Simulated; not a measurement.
# Si: the cost of one run

Program: an electronic-structure code. Level of theory: DFT PBE, scalar-relativistic, plane waves, PAW. These are calculated values, not measurements.

## (1) The system as given

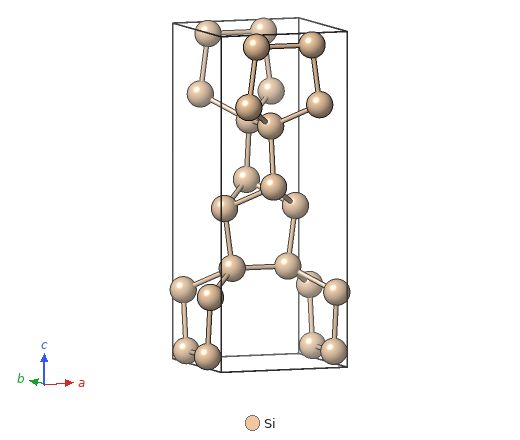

The starting structure, seen slightly off an axis (silicon light orange). The cell drawn here is the conventional one.

Structure file:

```xyz
8
Lattice="-2.5248 2.5248 6.2997 2.5248 -2.5248 6.2997 2.5248 2.5248 -6.2997" Properties=species:S:1:pos:R:3 pbc="T T T"
Si    0.0000    1.1090    2.7026
Si   -1.1090    2.5248    5.8524
Si    1.1090    2.5248    5.8524
Si    0.0000    1.4158    0.4472
Si    0.0000    3.6338    0.4472
Si    0.0000    3.9406    2.7026
Si   -1.4158    2.5248    3.5971
Si    1.4158    2.5248    3.5971
```

A structure generator made this guess: 4-connected net of one element (I4_1/amd, No. 141). Lengths come from tabulated atomic sizes and are only a guess.

## (2) Probe: one point on a coarse mesh

input.yaml reads:

```yaml
crystal:
  lattice:
    - [-2.52478539, 2.52478539, 6.2996719]
    - [2.52478539, -2.52478539, 6.2996719]
    - [2.52478539, 2.52478539, -6.2996719]
  atoms:
    - { symbol: Si, position: [0.43412615, 0.2145023, 0.21962385] }
    - { symbol: Si, position: [0.9645023, 0.24487846, 0.28037615] }
    - { symbol: Si, position: [0.9645023, 0.68412615, 0.71962385] }
    - { symbol: Si, position: [0.31587385, 0.0354977, 0.28037615] }
    - { symbol: Si, position: [0.75512154, 0.0354977, 0.71962385] }
    - { symbol: Si, position: [0.99487846, 0.2145023, 0.78037615] }
    - { symbol: Si, position: [0.7854977, 0.00512154, 0.21962385] }
    - { symbol: Si, position: [0.7854977, 0.56587385, 0.78037615] }
basis:
  ecutwfc: 420
kpoints:
  mp_grid: { grid: [6, 6, 6] }
hamiltonian:
  xc: pbe
scf:
  occupations: { method: gaussian, width: 0.1 }
  lower_state_search: "off"
output:
  forces: true
  stress: true
  eigenvalues: true
```

The run is started by

```
$ dft run input.yaml --threads 1 --pin off --max-ram 2560MiB --backend cpu --events-out ev --progress --plain --runs-dir out
```

**Question.** How long does this run take on 1 thread of Arm Neoverse V1, shared host, and how much memory does it need?

About 8.1 s, with a peak of 0.39 GiB.
